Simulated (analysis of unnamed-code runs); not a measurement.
# Formation energy of N_O in SiO₂

N on an O site (N_O) in SiO₂ (P3₁21), in a supercell of 72 atoms. The energies are PBEsol results of SIESTA. Formation energies are given with chemical potentials of the pure elements. For O that is the O-rich limit. Other conditions shift all charge states alike, by an amount that depends on the compounds of N too. The solid line is the lowest formation energy, dotted lines continue each charge state, and the slope is the charge.

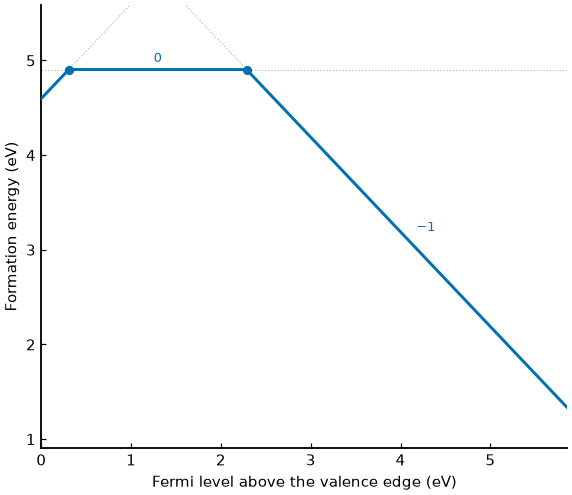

## Questions

1. Which charge state is the lowest with the Fermi level 3.5 eV above the valence edge, and what does the defect cost there?
2. Where is the level ε(+1/0)?
3. Does it act as a donor or an acceptor when the Fermi level is in the middle of the gap?

## Answers

1. −1, at 3.69 eV.
2. 0.31 eV above the valence edge, which is 5.55 eV below the conduction edge.
3. As an acceptor: it is negatively charged.

Charge states from +1 to −1 were run. Charged states carry corrections for the periodic images and the potential's zero, of up to 0.43 eV. The gap of 5.86 eV is that of PBEsol, which is as a rule too small; with a hybrid functional levels can move by an eV or more too. The chemical potential of N is that of the pure element; where a compound with the host's elements holds it more firmly, the true limit is lower, which raises all these energies alike and leaves the levels alone. Whether SiO₂ takes this structure at room conditions isn't tested here.

Values given without a source come from calculations.

Wall times in the study that this comes from, which may hold more runs than are used here (72 atoms), all on 1 thread of Intel Xeon Platinum 8259CL at 2.50GHz (Skylake/Cascade Lake), shared host:

| program | run | level | formula | charge | cutoff | basis | runs | wall time |
| --- | --- | --- | --- | --- | --- | --- | --- | --- |
| Quantum ESPRESSO's pw.x and pp.x | SCF and post-processing | PBEsol | SiO2 | 0 | 1142.9 eV | – | 1 | 13 min |
| Quantum ESPRESSO's pw.x and pp.x | SCF and post-processing | PBEsol | Si24NO47 | -1 | 1142.9 eV | – | 1 | 14 min |
| Quantum ESPRESSO's pw.x and pp.x | SCF and post-processing | PBEsol, spin-polarised | Si24NO47 | 0 | 1142.9 eV | – | 1 | 31 min |
| Quantum ESPRESSO's pw.x and pp.x | SCF and post-processing | PBEsol | Si24NO47 | +1 | 1142.9 eV | – | 1 | 18 min |
| Quantum ESPRESSO's pw.x and pp.x | SCF and post-processing | PBEsol, spin-polarised | Si24NO47 | +1 | 1142.9 eV | – | 1 | 38 min |
